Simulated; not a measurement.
# The substitutional impurity Cl_S in ZnS (F-43m) at charge −1, part 2 of 2

How does the lattice of ZnS (F-43m) respond to Cl_S at charge −1, and which states lie at the filling edge? The model is a cell of 54 host atoms with 1 S taken out and 1 Cl put in.

Plane-wave PAW DFT, r2SCAN; relaxation and single points of a defect supercell at fixed charge in a uniform background.

So far: Set-up; Relaxing the atoms, r2SCAN.

## Step 3: Single point on the relaxed structure

Level of this step: plane-wave PAW DFT, r2SCAN; single point of a charged defect supercell on the structure relaxed with r2SCAN; PAW set soft_1.

Defect states can disperse in a cell of this size, so the energy is taken again at a 2×2×2 shifted mesh, on the relaxed structure. This run also reports how far each state near the gap is spread.

The sampling is now a 2×2×2 shifted mesh.

Input file qm1.point/input.yaml:

```yaml
crystal:
  checkpoint: "../qm1.relax.run"
  host: checkpoint
total_charge: -1
basis:
  ecutwfc: 500
  xc_grid: 2
hamiltonian:
  xc: r2scan
  pseudopotentials: { kind: paw, paw: { folder: soft_1 } }
kpoints:
  mp_grid: { grid: [2, 2, 2], shift: [0.5, 0.5, 0.5] }
scf:
  occupations: { method: fermi_dirac, width: 0.01 }
  max_iter: 100
output:
  forces: true
  eigenvalues: true
  charged_corrections:
    epsilon: 6.09
    static_epsilon: 9.21
    defect_position: [0.25, 0.583333, 0.583333]
  eigenstates: { localisation: true }
  populations: true
  band_densities: [{ bands: [v1, v1] }, { bands: [c1, c1] }]
  write_density: true
  write_potential: true
  volumetric_format: npy
  elf: true
checkpoint:
  read: "../qm1.relax.run"
  write: "../qm1.point.run"
  compress: false
  write_wavefunctions: false
  write_every: 100000
```

On the command line:

```console
dft run input.yaml --threads 4 --pin off --max-ram 15073MiB --backend cpu --events-out ev --progress --plain --runs-dir out
```

Numbers of over 12 decimals in the logs are rounded to 6 here.

The program printed:

```text
[...]
crystal.checkpoint: the structure is that of <dir>, a `relax` run, at its step 4: its result, under r2scan at a charge of -1 e; 54 atoms read, 0 with a starting moment; crystal.structure_sha256 for this input is
[...]
Crystal: 54 atoms, lattice volume = 1057.178 Å³
Basis set: ecut = 500 eV, 26813 PW (Γ), exchange–correlation on 180×180×180 points (8 copies of the dense FFT grid, shifted against one another)
Bands: 298, of which v1, the nominal top of the filled ones, is band 244 counted from 1 (243 counted from 0)
Symmetry: 1 space group operations
[...]
k-points: 4 of 8 (time reversal used)
[...]
Stability of the state it starts from, as read at its close in the unpolarized treatment: not read negative (Ritz values of 1 − χ₀K, real part plus size of imaginary part, from 1.0 to 1.2, by its mixing steps under no symmetry)
[...]
SCF iter  17: F=-114469.485919 eV  HF=-114469.485919 eV  |F-HF|=3.91e-8  |Δ(HF+E_count)|=   1.11e-8  Δρ=1.38e-6  dr2=5.62e-8  dr2_τ=1.57e-10  ethr=2.05e-11  ⟨swp⟩=9.0  Hψ=7942  notcnv=0
SCF 1 converged in 17 iterations: F = -114469.485919 eV  dr2 = 5.62e-8
[...]
SCF converged after 17 iterations
Free energy (F): -114469.485919 eV
[...]
Internal energy: -114469.475328 eV  (E = F + TS)
E sigma→0 (E₀):  -114469.480624 eV
Entropy (-TS):   -0.010590 eV (-0.196 meV/atom)
Fermi energy:    9.357763 eV
[...]
--- Forces (eV/Å), atoms counted from 1 ---
  atom   1  Zn     0.02888894     0.03366800     0.03143614
  atom   2  S     -0.04645842    -0.04929523    -0.04917159
  [... 1 atom left out ...]
  atom   4  S     -0.06859762    -0.02012836    -0.07475795
  [... 3 atoms left out ...]
  atom   8  S     -0.07052845    -0.07154878    -0.02434585
  [... 1 atom left out ...]
  atom  10  Cl    -0.02459815    -0.02356178    -0.02183523
  [... 3 atoms left out ...]
  atom  14  S     -0.04300059    -0.09185323     0.00911766
  [... 2 atoms left out ...]
  atom  17  Zn    -0.03907343     0.09349470     0.08799273
  [... 8 atoms left out ...]
  atom  26  S     -0.09488912    -0.04935547     0.00978262
  [... 2 atoms left out ...]
  atom  29  Zn     0.08568430    -0.04327770     0.09617950
  [... 3 atoms left out ...]
  atom  33  Zn     0.09214836     0.09439620    -0.04134246
  [... 1 atom left out ...]
  atom  35  Zn    -0.01781996    -0.02133964    -0.01503787
  [... 10 atoms left out ...]
  atom  46  S     -0.02145219    -0.07601529    -0.07453942
  [... 8 atoms left out ...]
  max |Σ_I F_I| component: 3.37e-4 eV/Å
--- Charged-cell corrections in eV (Makov–Payne, q = -1.000 e, ε = 6.090 of the electrons, 9.210 with the ions) ---
[...]
E_corr1          = +0.335193  (monopole, q²α_M/2εL)
  F Makov-Payne    = n/a  (the rows are of the electrons' constant alone; dft place-levels tells what screens the charge)
[...]
--- Band table (eV) ---
[...]
[... further k-points left out ...]
--- Löwdin populations: 54 sites ---
  site symbol       q [e]
     0     Zn     10.6988
     1      S      7.1461
  [... 1 atom left out ...]
     3      S      7.1438
  [... 3 atoms left out ...]
     7      S      7.1437
  [... 1 atom left out ...]
     9     Cl      7.6331
  [... 3 atoms left out ...]
    13      S      7.1418
  [... 2 atoms left out ...]
    16     Zn     10.7644
  [... 8 atoms left out ...]
    25      S      7.1419
  [... 2 atoms left out ...]
    28     Zn     10.7643
  [... 3 atoms left out ...]
    32     Zn     10.7644
  [... 1 atom left out ...]
    34     Zn     10.7517
  [... 10 atoms left out ...]
    45      S      7.1437
  [... 8 atoms left out ...]
  spilling = 0.011155 (of n_electrons = 488.000000)
--- Band densities, each state counted as filled ---
  window                                       electrons  max residual (eV)  cut levels
  bands: [v1, v1]                               2.000000             3.1e-9           0
  bands: [c1, c1]                               2.000000             1.0e-5           0
```

Run time: 5.2 min. Hardware: 4 threads of Arm Neoverse V1, shared host; peak memory 7.2 GiB.

Reading the cycles: dr2 is the Hartree energy of the density residual (eV), the measure of convergence; HF is the Harris–Foulkes estimate of the energy, which meets the free energy F at convergence.

Under r2SCAN at a 2×2×2 shifted mesh the largest force component on this structure is 0.10 eV/Å.

From eigenstates.tsv, first k-point; energies on the run's zero. The participation number counts the atoms that a state is spread over, of 54; bands count from 0.

```csv
spin,band,energy (eV),occupation,participation,largest share on,share
both,239,5.061,2.00,40.7,S36,0.04
both,240,5.062,2.00,40.7,S36,0.04
both,241,5.472,2.00,39.1,S32,0.04
both,242,5.473,2.00,39.1,S54,0.04
both,243,8.612,2.00,50.0,Zn17,0.03
both,244,9.332,1.86,38.9,Zn17,0.06
both,245,9.514,0.00,43.9,Zn35,0.05
both,246,9.607,0.00,38.1,Zn45,0.05
both,247,9.774,0.00,44.2,Zn35,0.07
both,248,9.780,0.00,47.8,Zn29,0.04
both,249,9.780,0.00,47.8,Zn17,0.04
```

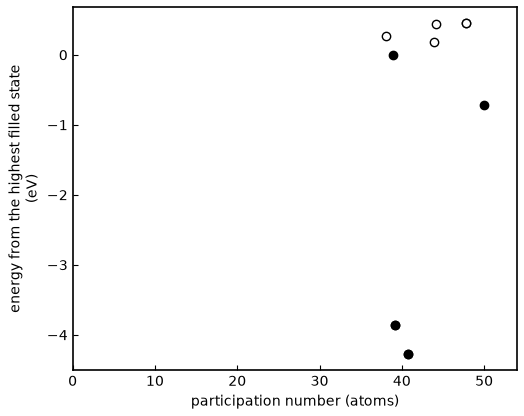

States next to the filling edge at the first k-point: energy against spread. Filled marks are occupied, open marks empty.

Valence electrons by atom (Löwdin), nearest atoms first, with the excess over far atoms of the same element, which can also hold differences between inequivalent host sites (the log counts sites from 0):

```csv
atom,distance from the centre (Å),electrons,excess
Cl10,0.01,7.633,-
Zn33,2.51,10.764,0.062
Zn17,2.51,10.764,0.062
Zn29,2.51,10.764,0.061
Zn35,2.51,10.752,0.049
S8,3.81,7.144,-0.002
S46,3.81,7.144,-0.002
S4,3.82,7.144,-0.002
```

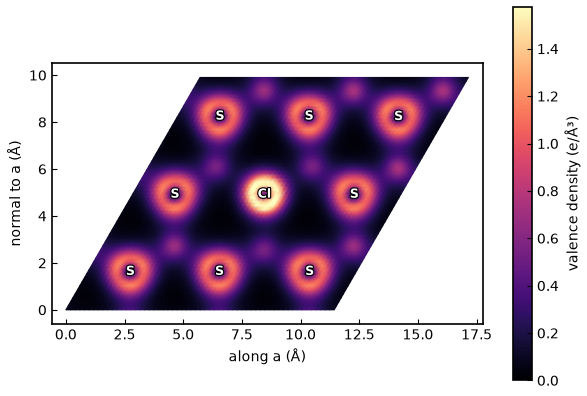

Valence density in the ac plane at fractional y = 0.583, through the centre, with atoms of S and Cl within 0.45 Å of it. It is the smooth field of the valence electrons, not physical close to the nuclei.

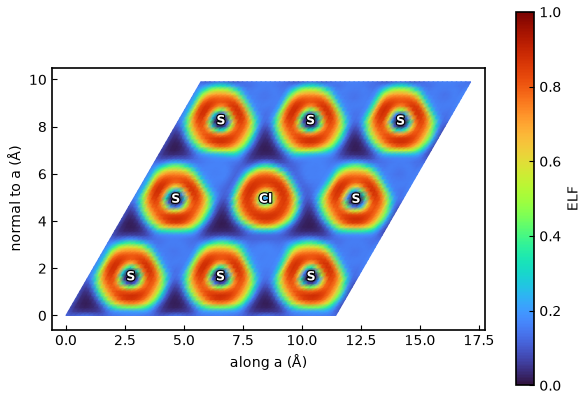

ELF in the ac plane at fractional y = 0.583, through the centre, with atoms of S and Cl within 0.45 Å of it. It is the smooth field of the valence electrons, not physical close to the nuclei.

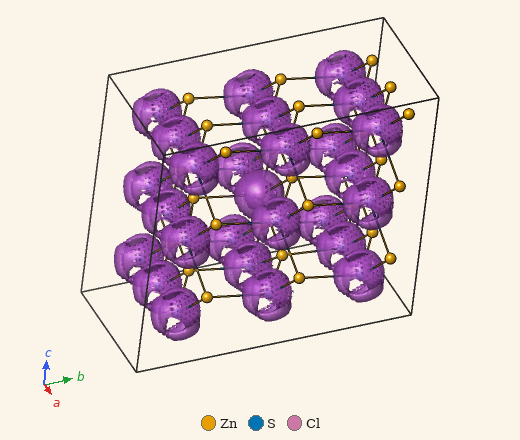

Surface of ELF = 0.82.

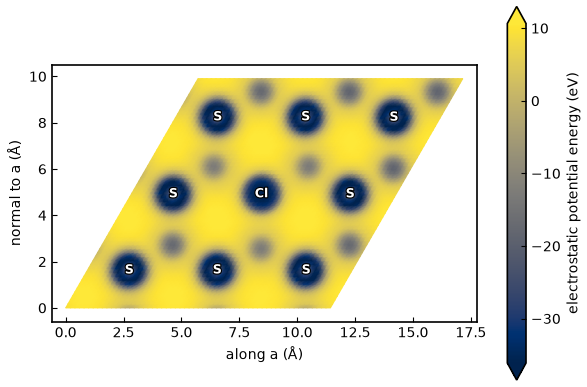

Electrostatic potential energy in the ac plane at fractional y = 0.583, through the centre, with atoms of S and Cl within 0.45 Å of it. With pseudopotentials it is smooth inside the atoms' cores, unlike the true potential.

From the caveats of place-levels on the r2SCAN run of this state at a 2×2×2 shifted mesh, each cut to its opening words:

- charge −1: how wide its charge is, is not read beside other atoms or cores, and a band state would take no correction
- charge −1: a band-filling correction moves a carrier to the host's band edge, which changes its energy by -1.664 eV

## Step 4: Outcome

| Item | Value |
| --- | --- |
| charge | −1 |
| total moment | none, the run has no spin polarisation |
| energy gained in the first finished relaxation of this state as set up | 0.81 eV, from the randomly displaced start |
| largest displacement from the ideal sites | 0.18 Å |
| neighbours of Cl10 | Zn 2.50, Zn 2.51, Zn 2.51, Zn 2.51, S 3.81, S 3.81, S 3.81, S 3.82, S 3.82, S 3.82, S 3.82, S 3.82, S 3.82, S 3.83 Å |
| move of Cl10 off its site | 0.01 Å |
| states at the filling edge | filled in part |

At charge −1 the cell relaxes by 0.81 eV from its start (a figure that depends in part on that start) in its first finished relaxation; after the last one (r2SCAN) atoms stand up to 0.18 Å from the ideal sites. place-levels (r2SCAN) holds charge −1 at 0 μB (lowest) and 2 μB (0.22 eV over the lowest), and puts (0/−1) at 2.70 eV (with band filling) (no change of the lowest state) above the valence top, with a gap of 2.70 eV. The energy fell by 0.814 eV from the randomly displaced start; against the sites as typed, Zn35 ends farthest off, by 0.18 Å, once the mean shift is taken out. Against a neutral run at the same places, place-levels reads the difference in charge as wide (2.81 Å where it is widest against the cell, wide from 1.62 Å); the carrier so read can be that of either run. Under r2SCAN at a 2×2×2 shifted mesh, some levels at the filling edge are filled in part, under a smearing of 0.01 eV. Under r2SCAN at a 2×2×2 shifted mesh, the place-levels run that reads this state adds a band-filling term of -1.66 eV, which it does where it finds carriers beyond a band edge of the host. What this leaves open: r2SCAN makes the gap too small and tends to spread out bound carriers.

[Logs are printed without paths, hosts, clocks, repeated set-up lines and the standing remarks that a program may print on its own settings, such as how far it seeks lower states.]

[Hosts, paths, dates, database ids (printed as entryN), source tags and the programs' standing remarks are cut or masked in the printed files.]

[A defect's name tells the site on which it was built; relaxed atoms can leave that site.]

[For some hosts the program warned that the k-mesh of the response run may be too coarse for force constants and the static dielectric constant; such warnings are not shown here.]
